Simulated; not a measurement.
## Geometry relaxation, with input and output: C$_{2}$H$_{6}$F$_{2}$Ge

System: C$_{2}$H$_{6}$F$_{2}$Ge.
Method: RKS PBE-D4/def2-SVP.

The geometry: force-field start. Figures and captions count atoms from 1; the log counts them from 0 in places.

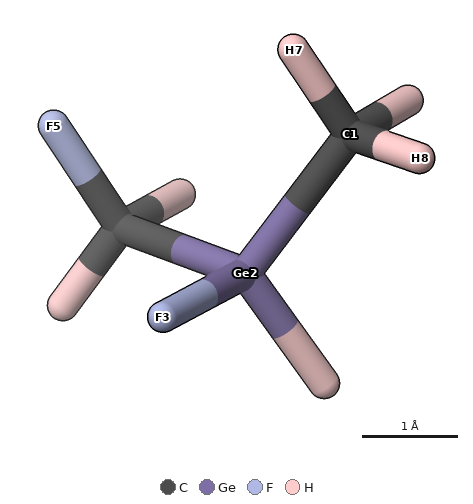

*The input geometry (stick view, seen at a tilt; atoms are numbered from 1 in the order of the input). Sticks mark near contacts.*

Bond lengths as drawn: C–F 1.34 Å, C–Ge 1.88 to 1.95 Å, C–H 1.07 to 1.19 Å, F–Ge 1.74 Å and Ge–H 1.51 Å.

### Input file
```yaml
crystal:
  periodic: [false, false, false]
  atoms:
    - {symbol: C, position_ang: [-1.013300, 0.945900, -0.723800]}
    - {symbol: Ge, position_ang: [0.359000, -0.328900, -0.605700]}
    - {symbol: F, position_ang: [1.809900, 0.345300, -1.285300]}
    - {symbol: C, position_ang: [0.717500, -0.779400, 1.258700]}
    - {symbol: F, position_ang: [1.006100, 0.333700, 1.951300]}
    - {symbol: H, position_ang: [-1.995400, 0.583600, -0.312300]}
    - {symbol: H, position_ang: [-0.749700, 1.902900, -0.164800]}
    - {symbol: H, position_ang: [-1.186500, 1.270900, -1.807400]}
    - {symbol: H, position_ang: [-0.031300, -1.579600, -1.355800]}
    - {symbol: H, position_ang: [1.453400, -1.545300, 1.360800]}
    - {symbol: H, position_ang: [-0.304500, -1.206000, 1.705000]}
basis:
  gaussian: {orbitals: def2-SVP}
hamiltonian: {xc: pbe, dispersion: d4}
relax: {f_tol: 0.03, max_steps: 200}
```

Command:
```bash
dft run in.yaml --threads 4 --pin off --events-out ev --progress --plain --max-ram 10444MiB
```

### The program's output
```
Functional definition: PBE
  name "PBE"
  cite "Perdew, Burke & Ernzerhof, Phys. Rev. Lett. 77, 3865 (1996) doi:10.1103/PhysRevLett.77.3865"
  parent pbe
  parameter kappa = 0.804
  parameter beta = 0.06672455060314922
  exchange = pbe_x(kappa = kappa, mu = beta*pi^2/3)
  correlation = pbe_c(beta = beta)
1311 factors; their error is unknown
mean field evaluation 1: about -64084.5081 eV, gradient 6.9e1 eV
mean field evaluation 2: about -64069.8153 eV, gradient 1.1e2 eV
mean field evaluation 4: about -64094.4598 eV, gradient 7.9e0 eV
mean field evaluation 8: about -64094.5792 eV, gradient 1.2e-1 eV
mean field evaluation 16: about -64094.5039 eV, gradient 4.8e-4 eV
mean field -64094.50385401 eV, -2355.4295718197 hartree, gradient 1.7e-5 eV, S^2 0.000000; 0 other end points of the search recorded, 0 dependent functions left out
the calculation of the forces begins
reference -64094.50388716 eV, -2355.4295730381 hartree; 34, 34 occupied and 84, 84 virtual orbitals, 1311 factors
relax step   1: F+E_penalty+E_count = -64094.70108210 eV  Δ(F+E_penalty+E_count) = +0.000e0 eV  max|allowed force component| = 3.295e0 eV/Å  Δτ_max = 0.0000 Å  (28 SCF iters, accepted)
these checks for a lower state are left out or cut short: starts, cluster_reference, orbital_swaps, neighbouring_geometries, increment
1311 factors; their error is unknown
mean field -64094.78958416 eV, -2355.4400722093 hartree, gradient 1.9e-5 eV, S^2 0.000000; 0 other end points of the search recorded, 0 dependent functions left out
the calculation of the forces begins
reference -64094.78961756 eV, -2355.4400734365 hartree; 34, 34 occupied and 84, 84 virtual orbitals, 1311 factors
relax step   2: F+E_penalty+E_count = -64094.98425642 eV  Δ(F+E_penalty+E_count) = -2.832e-1 eV  max|allowed force component| = 1.267e0 eV/Å  Δτ_max = 0.0860 Å  (28 SCF iters, accepted)
these checks for a lower state are left out or cut short: starts, cluster_reference, orbital_swaps, neighbouring_geometries, increment
1311 factors; their error is unknown
mean field evaluation 32: about -64094.8397 eV, gradient 1.9e-5 eV
mean field -64094.83973124 eV, -2355.4419150805 hartree, gradient 1.9e-5 eV, S^2 0.000000; 0 other end points of the search recorded, 0 dependent functions left out
the calculation of the forces begins
reference -64094.83976473 eV, -2355.4419163112 hartree; 34, 34 occupied and 84, 84 virtual orbitals, 1311 factors
relax step   3: F+E_penalty+E_count = -64095.03332362 eV  Δ(F+E_penalty+E_count) = -4.907e-2 eV  max|allowed force component| = 2.576e-1 eV/Å  Δτ_max = 0.0816 Å  (28 SCF iters, accepted)
these checks for a lower state are left out or cut short: starts, cluster_reference, orbital_swaps, neighbouring_geometries, increment
1311 factors; their error is unknown
mean field -64094.84541150 eV, -2355.4421238260 hartree, gradient 2.4e-5 eV, S^2 0.000000; 0 other end points of the search recorded, 0 dependent functions left out
the calculation of the forces begins
reference -64094.84544497 eV, -2355.4421250559 hartree; 34, 34 occupied and 84, 84 virtual orbitals, 1311 factors
relax step   4: F+E_penalty+E_count = -64095.03957969 eV  Δ(F+E_penalty+E_count) = -6.256e-3 eV  max|allowed force component| = 2.320e-1 eV/Å  Δτ_max = 0.0952 Å  (28 SCF iters, accepted)
these checks for a lower state are left out or cut short: starts, cluster_reference, orbital_swaps, neighbouring_geometries, increment
1311 factors; their error is unknown
mean field -64094.85118396 eV, -2355.4423359601 hartree, gradient 1.8e-5 eV, S^2 0.000000; 0 other end points of the search recorded, 0 dependent functions left out
the calculation of the forces begins
reference -64094.85121747 eV, -2355.4423371913 hartree; 34, 34 occupied and 84, 84 virtual orbitals, 1311 factors
relax step   5: F+E_penalty+E_count = -64095.04542272 eV  Δ(F+E_penalty+E_count) = -5.843e-3 eV  max|allowed force component| = 8.562e-2 eV/Å  Δτ_max = 0.0552 Å  (28 SCF iters, accepted)
these checks for a lower state are left out or cut short: starts, cluster_reference, orbital_swaps, neighbouring_geometries, increment
1311 factors; their error is unknown
mean field -64094.85426206 eV, -2355.4424490780 hartree, gradient 1.9e-5 eV, S^2 0.000000; 0 other end points of the search recorded, 0 dependent functions left out
the calculation of the forces begins
reference -64094.85429554 eV, -2355.4424503084 hartree; 34, 34 occupied and 84, 84 virtual orbitals, 1311 factors
relax step   6: F+E_penalty+E_count = -64095.04868293 eV  Δ(F+E_penalty+E_count) = -3.260e-3 eV  max|allowed force component| = 3.450e-2 eV/Å  Δτ_max = 0.0628 Å  (28 SCF iters, accepted)
these checks for a lower state are left out or cut short: starts, cluster_reference, orbital_swaps, neighbouring_geometries, increment
1311 factors; their error is unknown
mean field -64094.85534374 eV, -2355.4424888292 hartree, gradient 2.0e-5 eV, S^2 0.000000; 0 other end points of the search recorded, 0 dependent functions left out
the calculation of the forces begins
reference -64094.85537716 eV, -2355.4424900574 hartree; 34, 34 occupied and 84, 84 virtual orbitals, 1311 factors
relax step   7: F+E_penalty+E_count = -64095.04978947 eV  Δ(F+E_penalty+E_count) = -1.107e-3 eV  max|allowed force component| = 5.882e-2 eV/Å  Δτ_max = 0.0635 Å  (28 SCF iters, accepted)
these checks for a lower state are left out or cut short: starts, cluster_reference, orbital_swaps, neighbouring_geometries, increment
1311 factors; their error is unknown
mean field evaluation 64: about -64094.8555 eV, gradient 1.6e-1 eV
mean field -64094.85558943 eV, -2355.4424978581 hartree, gradient 1.7e-5 eV, S^2 0.000000; 0 other end points of the search recorded, 0 dependent functions left out
the calculation of the forces begins
reference -64094.85562282 eV, -2355.4424990851 hartree; 34, 34 occupied and 84, 84 virtual orbitals, 1311 factors
relax step   8: F+E_penalty+E_count = -64095.05005419 eV  Δ(F+E_penalty+E_count) = -2.647e-4 eV  max|allowed force component| = 3.608e-2 eV/Å  Δτ_max = 0.0076 Å  (30 SCF iters, accepted)
these checks for a lower state are left out or cut short: starts, cluster_reference, orbital_swaps, neighbouring_geometries, increment
1311 factors; their error is unknown
mean field -64094.85576479 eV, -2355.4425043024 hartree, gradient 1.7e-5 eV, S^2 0.000000; 0 other end points of the search recorded, 0 dependent functions left out
the calculation of the forces begins
reference -64094.85579814 eV, -2355.4425055282 hartree; 34, 34 occupied and 84, 84 virtual orbitals, 1311 factors
relax step   9: F+E_penalty+E_count = -64095.05019147 eV  Δ(F+E_penalty+E_count) = -1.373e-4 eV  max|allowed force component| = 4.951e-3 eV/Å  Δτ_max = 0.0172 Å  (28 SCF iters, accepted)
1311 factors; their error is unknown
mean field evaluation 96: about -64094.8558 eV, gradient 1.1e-5 eV
```

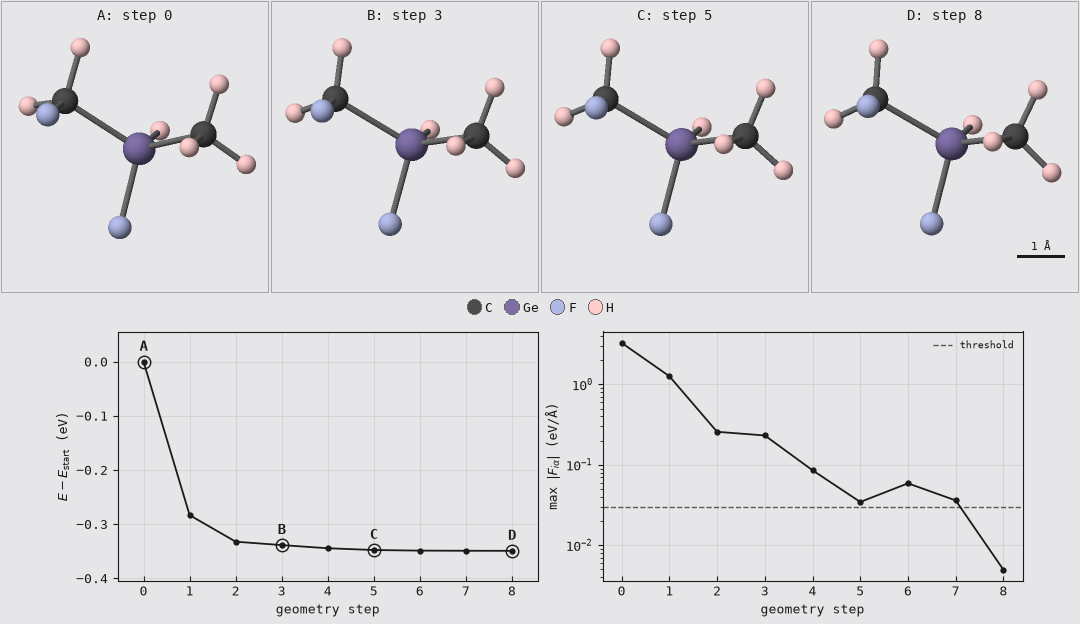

*Frames of the relaxation (ball-and-stick view, seen at a tilt) above the curves, on which the letters mark them (the first geometry is step 0 here and step 1 in the log).*

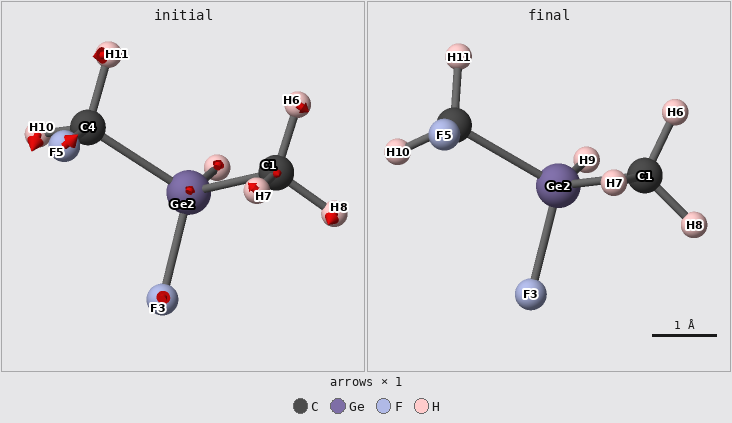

*Before (left) and after (right) the relaxation, at one scale (ball-and-stick view, seen at a tilt). The red arrows give the displacements, at true length.*

The energy falls by 0.349 eV in 8 geometry steps. Largest force component: 3.3 eV/Å at the start, 0.005 eV/Å at the end. The largest move after the best rigid fit is that of H10, 0.36 Å. Largest moves by element: H 0.36 Å, F 0.32 Å, Ge 0.14 Å, C 0.10 Å. Distances before and after: C4–H11 1.194 → 1.114 Å, C1–Ge2 1.877 → 1.949 Å, C4–F5 1.342 → 1.391 Å, Ge2–H9 1.510 → 1.556 Å. Among the angles that change: C1–Ge2–H9 110.0° → 115.5°, F3–Ge2–H9 110.1° → 105.3°, H7–C1–H8 105.1° → 109.6°. (Atoms are counted from 1 in the order of the input.)

```
mean field -64094.85576479 eV, -2355.4425043024 hartree, gradient 1.8e-5 eV, S^2 0.000000; 1 other end points of the search recorded, 0 dependent functions left out
the calculation of the forces begins
reference -64094.85579814 eV, -2355.4425055282 hartree; 34, 34 occupied and 84, 84 virtual orbitals, 1311 factors
Total energy: -64095.05022483 eV, -2355.4496505769 hartree
Atom 0 at    -1.022198     1.044217    -0.736263 Å, force     0.001255    -0.002131     0.004153 eV/Å
Atom 1 at     0.256476    -0.421693    -0.616284 Å, force    -0.001925    -0.001232    -0.000469 eV/Å
Atom 2 at     1.759179     0.126605    -1.374197 Å, force     0.002195    -0.000663    -0.000476 eV/Å
Atom 3 at     0.690681    -0.776314     1.286064 Å, force     0.000289    -0.001086    -0.004951 eV/Å
Atom 4 at     0.704389     0.430025     1.978135 Å, force     0.001101     0.003247     0.004336 eV/Å
Atom 5 at    -2.042179     0.682034    -0.499259 Å, force    -0.001161     0.001315    -0.003815 eV/Å
Atom 6 at    -0.736909     1.817209     0.002743 Å, force    -0.000935     0.001016     0.000874 eV/Å
Atom 7 at    -1.021052     1.483443    -1.751772 Å, force    -0.000362    -0.000579    -0.000156 eV/Å
Atom 8 at    -0.138728    -1.719588    -1.377557 Å, force    -0.000188     0.000244     0.000956 eV/Å
Atom 9 at     1.685054    -1.268133     1.371810 Å, force     0.000887     0.000648    -0.000661 eV/Å
Atom 10 at    -0.069513    -1.454705     1.737281 Å, force    -0.001156    -0.000778     0.000209 eV/Å
Dipole moment:    -0.430291    -0.266140     0.086078 e Å
```

### Trajectory as extended XYZ (Å, eV, eV/Å), 9 frames, from step=1 to step=9
```
11
Properties=species:S:1:pos:R:3:forces:R:3 step=1 energy=-64094.70108
C    -1.0133    0.9459   -0.7238   -1.2941   2.3142  -0.5541
Ge    0.3590   -0.3289   -0.6057   -0.0347  -0.7113   0.5235
F     1.8099    0.3453   -1.2853    0.6675   0.2703  -0.3949
C     0.7175   -0.7794    1.2587   -3.2947  -0.6578   0.1304
F     1.0061    0.3337    1.9513    0.7401   1.4050   0.9451
H    -1.9954    0.5836   -0.3123    0.4975   0.0271  -0.1963
H    -0.7497    1.9029   -0.1648   -0.1575  -0.8027  -0.3339
H    -1.1865    1.2709   -1.8074    0.1154  -0.3922   0.9456
H    -0.0313   -1.5796   -1.3558    0.0135  -0.7105  -0.5426
H     1.4534   -1.5453    1.3608    1.2294  -1.0655   0.2990
H    -0.3045   -1.2060    1.7050    1.5175   0.3233  -0.8218
11
Properties=species:S:1:pos:R:3:forces:R:3 step=2 energy=-64094.98426
C    -1.0335    0.9982   -0.7396   -0.5634   0.8128  -0.1989
Ge    0.3202   -0.3565   -0.6008    0.0598  -0.3054   0.1235
F     1.7890    0.3029   -1.2955    0.3603   0.1408  -0.1985
C     0.7053   -0.7760    1.2881   -1.2669  -0.6947  -0.0284
F     1.0072    0.3556    1.9921    0.1781   0.5023   0.3093
H    -2.0052    0.6205   -0.3503    0.1207   0.0036  -0.0334
H    -0.7646    1.9130   -0.1557    0.0124  -0.3346  -0.1085
H    -1.1928    1.3122   -1.8012    0.0848  -0.1475   0.2971
H    -0.0008   -1.6412   -1.4075   -0.0137  -0.0885  -0.0302
H     1.4927   -1.5374    1.3904    0.4001  -0.1840   0.0415
H    -0.2522   -1.2482    1.7006    0.6277   0.2951  -0.1733
11
Properties=species:S:1:pos:R:3:forces:R:3 step=3 energy=-64095.03332
C    -1.0483    1.0261   -0.7498   -0.0350   0.0087   0.0298
Ge    0.3089   -0.3646   -0.6040   -0.0967  -0.1338  -0.0272
F     1.7966    0.2741   -1.3143    0.0172   0.0021   0.0376
C     0.6774   -0.7916    1.2976    0.2424  -0.2576  -0.1776
F     0.9511    0.3730    1.9906   -0.0233   0.1481   0.1246
H    -2.0214    0.6496   -0.3755    0.0173  -0.0232   0.0143
H    -0.7489    1.8978   -0.1388    0.0232   0.0225   0.0343
H    -1.1779    1.3461   -1.7989    0.0227   0.0238  -0.0760
H    -0.0071   -1.6657   -1.4051   -0.0035   0.0498   0.0216
H     1.5419   -1.4974    1.3795   -0.1035   0.1381  -0.0124
H    -0.2071   -1.3043    1.7393   -0.0610   0.0213   0.0310
11
Properties=species:S:1:pos:R:3:forces:R:3 step=4 energy=-64095.03958
C    -1.0447    1.0325   -0.7488   -0.0170  -0.0821   0.0004
Ge    0.2682   -0.4029   -0.6163    0.1164   0.2066   0.2320
F     1.7710    0.2365   -1.2948    0.0329  -0.0135  -0.0571
C     0.6793   -0.7891    1.2887    0.0667  -0.0916  -0.0792
F     0.8693    0.4001    1.9785   -0.0272   0.0503  -0.0239
H    -2.0374    0.6817   -0.4063   -0.0305  -0.0143   0.0073
H    -0.7197    1.8666   -0.1004    0.0294   0.0240   0.0490
H    -1.1316    1.3926   -1.7892    0.0000   0.0220  -0.0705
H    -0.0292   -1.6964   -1.4085   -0.0777  -0.1114  -0.0827
H     1.5948   -1.4195    1.3649   -0.0029   0.0484  -0.0151
H    -0.1548   -1.3590    1.7528   -0.0900  -0.0384   0.0397
11
Properties=species:S:1:pos:R:3:forces:R:3 step=5 energy=-64095.04542
C    -1.0398    1.0357   -0.7460    0.0302  -0.0120   0.0127
Ge    0.2674   -0.4058   -0.6125    0.0679   0.0856   0.0448
F     1.7715    0.2081   -1.3156   -0.0033  -0.0118  -0.0122
C     0.6817   -0.7905    1.2890    0.0211  -0.0089   0.0100
F     0.8157    0.4129    1.9761   -0.0177  -0.0607  -0.0366
H    -2.0379    0.6848   -0.4170   -0.0028  -0.0021  -0.0027
H    -0.7120    1.8575   -0.0802   -0.0206  -0.0046  -0.0001
H    -1.1118    1.4104   -1.7850    0.0073  -0.0104   0.0137
H    -0.0579   -1.6985   -1.4067   -0.0459  -0.0488  -0.0250
H     1.6254   -1.3790    1.3702   -0.0533   0.0601  -0.0017
H    -0.1370   -1.3925    1.7485    0.0171   0.0137  -0.0029
11
Properties=species:S:1:pos:R:3:forces:R:3 step=6 energy=-64095.04868
C    -1.0285    1.0382   -0.7378    0.0132   0.0060  -0.0034
Ge    0.2671   -0.4140   -0.6185    0.0015   0.0345   0.0339
F     1.7715    0.1707   -1.3453   -0.0073  -0.0116  -0.0056
C     0.6820   -0.7838    1.2847    0.0228  -0.0023   0.0326
F     0.7545    0.4212    1.9762   -0.0199   0.0035  -0.0212
H    -2.0345    0.6840   -0.4377   -0.0003  -0.0118  -0.0075
H    -0.7161    1.8456   -0.0479    0.0069  -0.0135   0.0136
H    -1.0778    1.4371   -1.7683   -0.0072  -0.0008  -0.0170
H    -0.0947   -1.7101   -1.3992   -0.0097   0.0062   0.0007
H     1.6514   -1.3222    1.3758    0.0014  -0.0079  -0.0118
H    -0.1097   -1.4237    1.7387   -0.0014  -0.0023  -0.0143
11
Properties=species:S:1:pos:R:3:forces:R:3 step=7 energy=-64095.04979
C    -1.0204    1.0441   -0.7363   -0.0182   0.0391   0.0115
Ge    0.2598   -0.4199   -0.6164    0.0090  -0.0164  -0.0343
F     1.7641    0.1296   -1.3709   -0.0062  -0.0018   0.0048
C     0.6890   -0.7798    1.2851    0.0060   0.0289   0.0588
F     0.6965    0.4282    1.9790   -0.0034  -0.0554  -0.0229
H    -2.0363    0.6839   -0.4758    0.0231   0.0101  -0.0129
H    -0.7245    1.8291   -0.0128   -0.0086  -0.0251  -0.0141
H    -1.0385    1.4715   -1.7577    0.0021  -0.0222   0.0246
H    -0.1358   -1.7151   -1.3838    0.0047   0.0083   0.0102
H     1.6854   -1.2687    1.3786   -0.0399   0.0107  -0.0158
H    -0.0742   -1.4600    1.7318    0.0316   0.0237  -0.0100
11
Properties=species:S:1:pos:R:3:forces:R:3 step=8 energy=-64095.05005
C    -1.0207    1.0441   -0.7356   -0.0049   0.0154  -0.0029
Ge    0.2592   -0.4204   -0.6173   -0.0022  -0.0031  -0.0031
F     1.7636    0.1288   -1.3715   -0.0052  -0.0027   0.0015
C     0.6885   -0.7780    1.2850    0.0066   0.0246   0.0291
F     0.6988    0.4289    1.9792   -0.0011  -0.0361  -0.0181
H    -2.0376    0.6832   -0.4827    0.0056   0.0018  -0.0053
H    -0.7281    1.8251   -0.0074   -0.0020  -0.0090  -0.0041
H    -1.0330    1.4740   -1.7553   -0.0001  -0.0043   0.0088
H    -0.1363   -1.7169   -1.3810    0.0034   0.0018   0.0005
H     1.6838   -1.2681    1.3738   -0.0118   0.0029  -0.0012
H    -0.0729   -1.4576    1.7335    0.0116   0.0088  -0.0052
11
Properties=species:S:1:pos:R:3:forces:R:3 step=9 energy=-64095.05019
C    -1.0222    1.0442   -0.7363    0.0013  -0.0021   0.0042
Ge    0.2565   -0.4217   -0.6163   -0.0019  -0.0012  -0.0005
F     1.7592    0.1266   -1.3742    0.0022  -0.0007  -0.0005
C     0.6907   -0.7763    1.2861    0.0003  -0.0011  -0.0050
F     0.7044    0.4300    1.9781    0.0011   0.0032   0.0043
H    -2.0422    0.6820   -0.4993   -0.0012   0.0013  -0.0038
H    -0.7369    1.8172    0.0027   -0.0009   0.0010   0.0009
H    -1.0211    1.4834   -1.7518   -0.0004  -0.0006  -0.0002
H    -0.1387   -1.7196   -1.3776   -0.0002   0.0002   0.0010
H     1.6851   -1.2681    1.3718    0.0009   0.0006  -0.0007
H    -0.0695   -1.4547    1.7373   -0.0012  -0.0008   0.0002
```

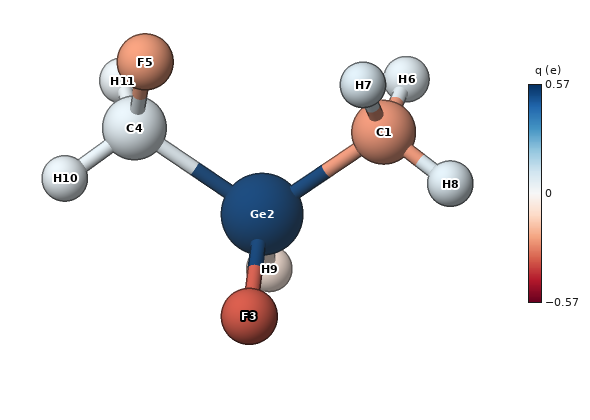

*Mulliken charges, as the colour of each atom (ball-and-stick view, seen at a tilt; atoms are numbered from 1 in the order of the input).*

By element: C −0.26 to +0.06, Ge +0.54, F −0.35 to −0.24 and H −0.09 to +0.08 e.

### Results in brief

| quantity | value |
| --- | --- |
| outcome | converged |
| total energy | −64095.0502 eV |
| mean-field energy | −64094.8558 eV |
| dispersion energy | −0.1944 eV |
| SCF solution under orbital rotations | stable |
| largest force (length of the vector) at the end | 0.006 eV/Å |
| dipole moment | 2.47 D |
| hardware | 4 threads of Arm Neoverse V1, 23 GiB of memory available, shared host |
| wall time | 14 s (CPU time 50 s) |
| peak memory | 0.17 GiB |
